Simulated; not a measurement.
Run report: C$_{2}$H$_{5}$ClSi, geometry relaxation (part 1 of 2)

The run: geometry relaxation of C$_{2}$H$_{5}$ClSi, SMILES C#C.[SiH3]Cl. Method and program: RKS PBE-D4/def2-SVP.

Figures and captions count atoms from 1; the log counts them from 0 in places.

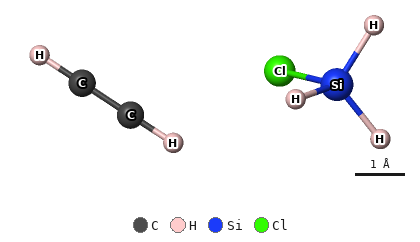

Fig. 1: The input geometry (ball-and-stick view, seen at an oblique angle). Bond lengths as drawn: Cl–Si 2.01 Å, C–C 1.19 Å, C–H 1.05 Å and H–Si 1.46 Å.

### Input file
```yaml
crystal:
  periodic: [false, false, false]
  atoms:
    - {symbol: C, position_ang: [-0.178400, -0.338600, -2.122200]}
    - {symbol: C, position_ang: [0.110300, 0.315700, -3.077200]}
    - {symbol: H, position_ang: [-0.423200, -0.912500, -1.278200]}
    - {symbol: H, position_ang: [0.373600, 0.888000, -3.916900]}
    - {symbol: Si, position_ang: [-0.077600, 0.023100, 2.152800]}
    - {symbol: Cl, position_ang: [1.550500, -0.174300, 0.986600]}
    - {symbol: H, position_ang: [-0.196600, -1.175000, 2.976600]}
    - {symbol: H, position_ang: [-1.249200, 0.166300, 1.292800]}
    - {symbol: H, position_ang: [0.090600, 1.207300, 2.985800]}
basis:
  gaussian: {orbitals: def2-SVP}
hamiltonian: {xc: pbe, dispersion: d4}
relax: {f_tol: 0.03, max_steps: 250}
```

Command:
```bash
dft run in.yaml --threads 4 --pin off --events-out ev --progress --plain --max-ram 9574MiB
```

### The program's output
```
Functional definition: PBE
  name "PBE"
  cite "Perdew, Burke & Ernzerhof, Phys. Rev. Lett. 77, 3865 (1996) doi:10.1103/PhysRevLett.77.3865"
  parent pbe
  parameter kappa = 0.804
  parameter beta = 0.06672455060314922
  exchange = pbe_x(kappa = kappa, mu = beta*pi^2/3)
  correlation = pbe_c(beta = beta)
997 factors; their error is unknown
mean field evaluation 1: about -22528.5731 eV, gradient 4.1e1 eV
mean field evaluation 2: about -22527.5686 eV, gradient 4.7e1 eV
mean field evaluation 4: about -22533.7303 eV, gradient 5.9e-1 eV
mean field evaluation 8: about -22533.7296 eV, gradient 3.7e-2 eV
mean field evaluation 16: about -22533.6743 eV, gradient 2.6e-5 eV
mean field -22533.67430041 eV, -828.0972566672 hartree, gradient 2.6e-5 eV, S^2 0.000000; 0 other end points of the search recorded, 0 dependent functions left out
the calculation of the forces begins
reference -22533.67433582 eV, -828.0972579685 hartree; 24, 24 occupied and 65, 65 virtual orbitals, 997 factors
relax step   1: F+E_penalty+E_count = -22533.82034093 eV  Δ(F+E_penalty+E_count) = +0.000e0 eV  max|allowed force component| = 1.275e0 eV/Å  Δτ_max = 0.0000 Å  (24 SCF iters, accepted)
these checks for a lower state are left out or cut short: starts, cluster_reference, orbital_swaps, neighbouring_geometries, increment
997 factors; their error is unknown
mean field -22533.84831392 eV, -828.1036515457 hartree, gradient 1.0e-5 eV, S^2 0.000000; 0 other end points of the search recorded, 0 dependent functions left out
[... from here on the field's lines of each further geometry are left out, up to the last ...]
relax step   2: F+E_penalty+E_count = -22533.99126407 eV  Δ(F+E_penalty+E_count) = -1.709e-1 eV  max|allowed force component| = 2.936e-1 eV/Å  Δτ_max = 0.0966 Å  (26 SCF iters, accepted)
relax step   3: F+E_penalty+E_count = -22534.00244521 eV  Δ(F+E_penalty+E_count) = -1.118e-2 eV  max|allowed force component| = 1.621e-1 eV/Å  Δτ_max = 0.0835 Å  (26 SCF iters, accepted)
relax step   4: F+E_penalty+E_count = -22534.00677261 eV  Δ(F+E_penalty+E_count) = -4.327e-3 eV  max|allowed force component| = 1.574e-1 eV/Å  Δτ_max = 0.1140 Å  (26 SCF iters, accepted)
relax step   5: F+E_penalty+E_count = -22534.01057296 eV  Δ(F+E_penalty+E_count) = -3.800e-3 eV  max|allowed force component| = 4.910e-1 eV/Å  Δτ_max = 0.1969 Å  (26 SCF iters, accepted)
relax step   6: F+E_penalty+E_count = -22534.02273464 eV  Δ(F+E_penalty+E_count) = -1.216e-2 eV  max|allowed force component| = 4.481e-1 eV/Å  Δτ_max = 0.1828 Å  (25 SCF iters, accepted)
relax step   7: F+E_penalty+E_count = -22534.03438517 eV  Δ(F+E_penalty+E_count) = -1.165e-2 eV  max|allowed force component| = 4.200e-1 eV/Å  Δτ_max = 0.1949 Å  (25 SCF iters, accepted)
relax step   8: F+E_penalty+E_count = -22534.04317714 eV  Δ(F+E_penalty+E_count) = -8.792e-3 eV  max|allowed force component| = 4.869e-1 eV/Å  Δτ_max = 0.1971 Å  (25 SCF iters, accepted)
relax step   9: F+E_penalty+E_count = -22534.05450997 eV  Δ(F+E_penalty+E_count) = -1.133e-2 eV  max|allowed force component| = 1.780e-2 eV/Å  Δτ_max = 0.1225 Å  (27 SCF iters, accepted)
relax step  10: F+E_penalty+E_count = -22534.05801548 eV  Δ(F+E_penalty+E_count) = -3.506e-3 eV  max|allowed force component| = 8.564e-2 eV/Å  Δτ_max = 0.1195 Å  (26 SCF iters, accepted)
relax step  11: F+E_penalty+E_count = -22534.05720106 eV  Δ(F+E_penalty+E_count) = +8.144e-4 eV  max|allowed force component| = 4.420e-1 eV/Å  Δτ_max = 0.1986 Å  (27 SCF iters, rejected (line search))
relax step  12: F+E_penalty+E_count = -22534.05782103 eV  Δ(F+E_penalty+E_count) = +1.945e-4 eV  max|allowed force component| = 1.795e-1 eV/Å  Δτ_max = 0.0035 Å  (22 SCF iters, rejected (line search))
relax step  13: F+E_penalty+E_count = -22534.05819479 eV  Δ(F+E_penalty+E_count) = -1.793e-4 eV  max|allowed force component| = 1.466e-2 eV/Å  Δτ_max = 0.0017 Å  (19 SCF iters, accepted)
relax step  14: F+E_penalty+E_count = -22534.06069815 eV  Δ(F+E_penalty+E_count) = -2.503e-3 eV  max|allowed force component| = 5.928e-2 eV/Å  Δτ_max = 0.0975 Å  (27 SCF iters, accepted)
relax step  15: F+E_penalty+E_count = -22534.06237503 eV  Δ(F+E_penalty+E_count) = -1.677e-3 eV  max|allowed force component| = 2.468e-1 eV/Å  Δτ_max = 0.1468 Å  (26 SCF iters, accepted)
relax step  16: F+E_penalty+E_count = -22534.06397282 eV  Δ(F+E_penalty+E_count) = -1.598e-3 eV  max|allowed force component| = 2.507e-1 eV/Å  Δτ_max = 0.0745 Å  (26 SCF iters, accepted)
relax step  17: F+E_penalty+E_count = -22534.06703963 eV  Δ(F+E_penalty+E_count) = -3.067e-3 eV  max|allowed force component| = 1.190e-1 eV/Å  Δτ_max = 0.0980 Å  (27 SCF iters, accepted)
relax step  18: F+E_penalty+E_count = -22534.06882157 eV  Δ(F+E_penalty+E_count) = -1.782e-3 eV  max|allowed force component| = 1.491e-1 eV/Å  Δτ_max = 0.1749 Å  (27 SCF iters, accepted)
relax step  19: F+E_penalty+E_count = -22534.06982530 eV  Δ(F+E_penalty+E_count) = -1.004e-3 eV  max|allowed force component| = 1.054e-1 eV/Å  Δτ_max = 0.0468 Å  (27 SCF iters, accepted)
relax step  20: F+E_penalty+E_count = -22534.07064274 eV  Δ(F+E_penalty+E_count) = -8.174e-4 eV  max|allowed force component| = 5.168e-2 eV/Å  Δτ_max = 0.0160 Å  (28 SCF iters, accepted)
relax step  21: F+E_penalty+E_count = -22534.07110214 eV  Δ(F+E_penalty+E_count) = -4.594e-4 eV  max|allowed force component| = 5.084e-2 eV/Å  Δτ_max = 0.0411 Å  (27 SCF iters, accepted)
relax step  22: F+E_penalty+E_count = -22534.07148971 eV  Δ(F+E_penalty+E_count) = -3.876e-4 eV  max|allowed force component| = 5.776e-2 eV/Å  Δτ_max = 0.0607 Å  (27 SCF iters, accepted)
relax step  23: F+E_penalty+E_count = -22534.07162088 eV  Δ(F+E_penalty+E_count) = -1.312e-4 eV  max|allowed force component| = 4.622e-2 eV/Å  Δτ_max = 0.0311 Å  (26 SCF iters, accepted)
the calculation of the forces begins
reference -22533.92356671 eV, -828.1064170346 hartree; 24, 24 occupied and 65, 65 virtual orbitals, 997 factors
relax step  24: F+E_penalty+E_count = -22534.07166446 eV  Δ(F+E_penalty+E_count) = -4.358e-5 eV  max|allowed force component| = 2.387e-2 eV/Å  Δτ_max = 0.0119 Å  (27 SCF iters, accepted)
997 factors; their error is unknown
mean field evaluation 192: about -22533.9235 eV, gradient 2.9e-5 eV
```

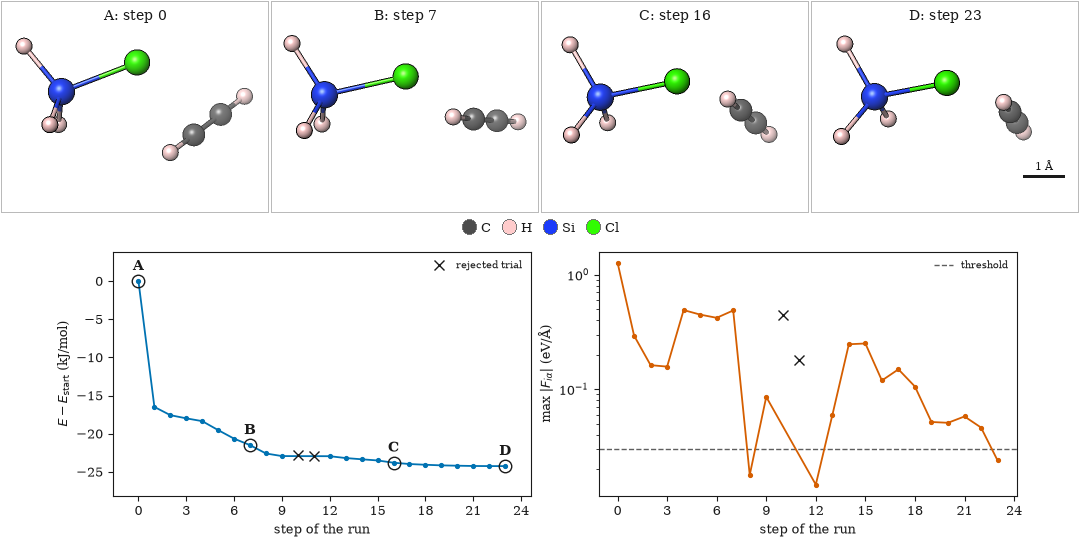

Fig. 2: Frames of the relaxation (ball-and-stick view, seen at a tilt) above the curves, on which the letters mark them (the first geometry is step 0 here and step 1 in the log).

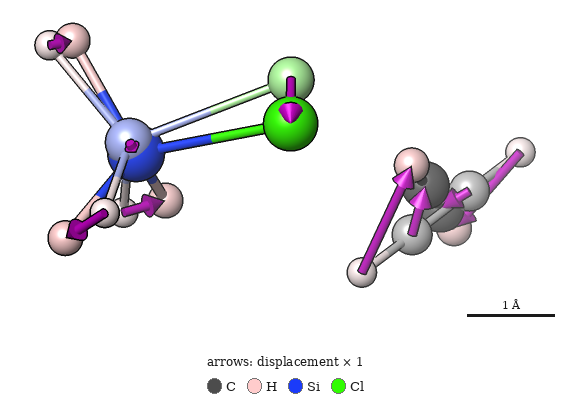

Fig. 3: Start (faint) and end (solid) with the displacements as pink arrows, at true length (ball-and-stick view, seen at a tilt). The two geometries are laid on each other by the best rigid fit. H3 moves most after the best rigid fit: 1.47 Å. By element the largest moves are H 1.47 Å, Cl 0.90 Å, C 0.64 Å, Si 0.19 Å. Among the contacts that change: Si5–Cl6 2.012 → 2.093 Å, Si5–H7 1.459 → 1.500 Å, C1–H3 1.050 → 1.084 Å, C1–C2 1.193 → 1.221 Å. Over 23 geometry steps the energy falls by 24.2 kJ/mol. Largest force component: 1.3 eV/Å at the start, 0.024 eV/Å at the end. The line search rejected the trial steps at points 10, 11 (counted from 0) and went back. (Atoms are counted from 1 in the order of the input.)

```
mean field -22533.92353133 eV, -828.1064157343 hartree, gradient 9.8e-6 eV, S^2 0.000000; 1 other end points of the search recorded, 0 dependent functions left out
the calculation of the forces begins
reference -22533.92356671 eV, -828.1064170346 hartree; 24, 24 occupied and 65, 65 virtual orbitals, 997 factors
Total energy: -22534.07169984 eV, -828.1118608267 hartree
Atom 0 at     0.439542    -0.063527    -1.983709 Å, force    -0.002210    -0.002476    -0.023869 eV/Å
Atom 1 at    -0.242382     0.321100    -2.920014 Å, force     0.006265     0.004708     0.012176 eV/Å
Atom 2 at     1.040918    -0.404421    -1.148243 Å, force    -0.002489     0.001998     0.008828 eV/Å
Atom 3 at    -0.842817     0.663876    -3.751766 Å, force    -0.001043    -0.003939     0.002958 eV/Å
Atom 4 at    -0.198585    -0.052503     1.998358 Å, force    -0.003333     0.000391     0.003221 eV/Å
Atom 5 at     1.647150    -0.835457     1.398955 Å, force     0.002821    -0.001641     0.000115 eV/Å
Atom 6 at    -0.848759    -1.033222     2.928014 Å, force     0.001817     0.000860    -0.001074 eV/Å
Atom 7 at    -1.036948     0.155967     0.774072 Å, force    -0.002990     0.000251    -0.002481 eV/Å
Atom 8 at     0.041882     1.248188     2.704433 Å, force     0.001162    -0.000152     0.000127 eV/Å
Dipole moment:    -0.261932     0.105319     0.153272 e Å
```

### Trajectory as extended XYZ (Å, eV, eV/Å), 24 frames, from step=1 to step=24
```
9
Properties=species:S:1:pos:R:3:forces:R:3 step=1 energy=-22533.82034
C    -0.1784   -0.3386   -2.1222   -0.4048  -0.8716   1.2648
C     0.1103    0.3157   -3.0772    0.3809   0.8647  -1.2753
H    -0.4232   -0.9125   -1.2782   -0.2914  -0.7093   1.0446
H     0.3736    0.8880   -3.9169    0.3146   0.7233  -1.0528
Si   -0.0776    0.0231    2.1528   -0.4091   0.0516   0.2937
Cl    1.5505   -0.1743    0.9866    1.2110  -0.1592  -0.8723
H    -0.1966   -1.1750    2.9766   -0.1446  -0.6256   0.5025
H    -1.2492    0.1663    1.2928   -0.6735   0.0737  -0.4163
H     0.0906    1.2073    2.9858    0.0169   0.6524   0.5112
9
Properties=species:S:1:pos:R:3:forces:R:3 step=2 energy=-22533.99126
C    -0.1683   -0.3367   -2.1524    0.0694   0.1966  -0.2936
C     0.1065    0.3240   -3.1412   -0.0768  -0.1972   0.2816
H    -0.4005   -0.9162   -1.2783   -0.0366  -0.1407   0.2200
H     0.3576    0.9028   -4.0110    0.0505   0.1504  -0.2201
Si   -0.0707    0.0194    2.1858    0.1245  -0.0225  -0.0940
Cl    1.6183   -0.2016    0.9758   -0.1406   0.0028   0.1061
H    -0.2351   -1.1844    3.0470    0.0407  -0.1913   0.0929
H    -1.2786    0.1688    1.3265   -0.1223   0.0127  -0.1838
H     0.0708    1.2238    3.0480    0.0912   0.1891   0.0909
9
Properties=species:S:1:pos:R:3:forces:R:3 step=3 energy=-22534.00244
C    -0.1430   -0.3139   -2.1714    0.0242   0.0998  -0.1621
C     0.0980    0.3230   -3.1860   -0.0293  -0.0998   0.1497
H    -0.3459   -0.8757   -1.2691    0.0367   0.0253  -0.0227
H     0.3208    0.8850   -4.0838   -0.0201  -0.0149   0.0279
Si   -0.0906    0.0135    2.2201    0.0751  -0.0063  -0.0534
Cl    1.5941   -0.2280    1.0148   -0.0317  -0.0082   0.0208
H    -0.2379   -1.2077    3.0795   -0.0276   0.0233   0.0122
H    -1.2864    0.1682    1.3247   -0.0045  -0.0023   0.0309
H     0.0911    1.2357    3.0713   -0.0228  -0.0169  -0.0033
9
Properties=species:S:1:pos:R:3:forces:R:3 step=4 energy=-22534.00677
C    -0.1001   -0.2822   -2.1768    0.0048   0.0816  -0.1574
C     0.0848    0.3222   -3.2237   -0.0152  -0.0824   0.1392
H    -0.2523   -0.8157   -1.2445    0.0567   0.0762  -0.1099
H     0.2582    0.8572   -4.1516   -0.0351  -0.0651   0.1151
Si   -0.0988    0.0071    2.2355   -0.0166  -0.0486   0.0063
Cl    1.5768   -0.2824    1.0299   -0.0058   0.0182   0.0122
H    -0.2624   -1.2075    3.1044   -0.0244   0.0502   0.0000
H    -1.2978    0.1692    1.3432    0.0278   0.0027   0.0339
H     0.0915    1.2320    3.0838    0.0078  -0.0328  -0.0394
9
Properties=species:S:1:pos:R:3:forces:R:3 step=5 energy=-22534.01057
C    -0.0237   -0.2317   -2.1997    0.0101   0.2334  -0.4910
C     0.0585    0.3215   -3.2943   -0.0211  -0.2382   0.4776
H    -0.0818   -0.7191   -1.2238    0.0687   0.1860  -0.3360
H     0.1416    0.8128   -4.2657   -0.0437  -0.1702   0.3347
Si   -0.1189   -0.0151    2.2704   -0.0672   0.0169   0.0698
Cl    1.5523   -0.3559    1.0737    0.0105  -0.0204  -0.0123
H    -0.3249   -1.2055    3.1646    0.0044   0.0455  -0.0293
H    -1.3147    0.1741    1.3793    0.0396  -0.0115   0.0160
H     0.1116    1.2189    3.0956   -0.0013  -0.0413  -0.0295
9
Properties=species:S:1:pos:R:3:forces:R:3 step=6 energy=-22534.02273
C     0.0509   -0.1922   -2.2080   -0.0385   0.1845  -0.4481
C     0.0335    0.3184   -3.3247    0.0216  -0.1810   0.4053
H     0.0829   -0.6405   -1.2136    0.0401   0.1496  -0.2858
H     0.0281    0.7723   -4.3163   -0.0141  -0.1412   0.3054
Si   -0.1385   -0.0202    2.2885   -0.0751  -0.0495   0.0280
Cl    1.5169   -0.4376    1.0905    0.0335   0.0132   0.0066
H    -0.3703   -1.1987    3.1889   -0.0118   0.0349   0.0059
H    -1.3253    0.1855    1.3918    0.0198   0.0086   0.0147
H     0.1219    1.2131    3.1029    0.0245  -0.0192  -0.0320
9
Properties=species:S:1:pos:R:3:forces:R:3 step=7 energy=-22534.03438
C     0.1263   -0.1519   -2.2549   -0.0552   0.1649  -0.4200
C     0.0017    0.3155   -3.3834    0.0586  -0.1648   0.4063
H     0.2563   -0.5597   -1.2507    0.0026   0.1333  -0.2688
H    -0.0988    0.7313   -4.3858    0.0104  -0.1227   0.2880
Si   -0.1651   -0.0422    2.3256    0.0345   0.0673   0.0455
Cl    1.5108   -0.4994    1.1657   -0.0373  -0.0430  -0.0280
H    -0.4443   -1.1909    3.2495   -0.0040   0.0061  -0.0194
H    -1.3368    0.2024    1.4203    0.0263  -0.0240  -0.0119
H     0.1497    1.1949    3.1139   -0.0359  -0.0172   0.0082
```

Time and hardware: the run behind this (9 atoms in its input) took 19 s (wall time) on 4 threads of Arm Neoverse V1. The host was shared with other jobs. The program was a development build.
